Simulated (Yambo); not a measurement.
# Optical absorption of SnS₂ with and without excitons

SnS₂, trigonal, space group P3̄m1 (No. 164), with a = 3.646 Å and c = 5.893 Å. Yambo solved the Bethe–Salpeter equation on PBE bands, whose empty ones were raised by 0.93 eV, with 4 filled and 4 empty bands (spin–orbit coupling is included, and each band holds one electron). The dashed curve leaves the interaction of electron and hole out. All lines were widened by a Gaussian of 0.44 eV.

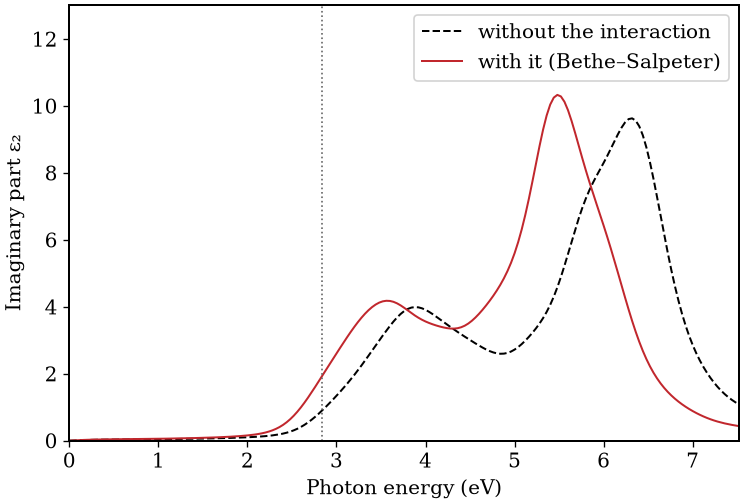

The dotted line marks the smallest vertical gap on the mesh, 2.84 eV. The tallest peak lies at 5.5 eV with the interaction and at 6.3 eV without.

On a mesh of 12 × 12 × 6 k-points a binding energy isn't settled, but the trend is clear. All energies rest on the gap that was put in, which can be off by over 1 eV. Only the bands nearest the gap take part, so both curves lack strength, most of all at high energy.

Unless a measurement is named, the values are calculated.

Cost of the run (Yambo, BSE, from stored screening, PBE, spin-orbit, SnS2, 3 atoms, k-mesh 12×12×6, cutoff 84 Ry, 4 empty bands): 5.7 min of wall time on 2 MPI ranks × 2 threads of Arm Neoverse V1, shared host. The earlier runs whose files it reads are not counted.
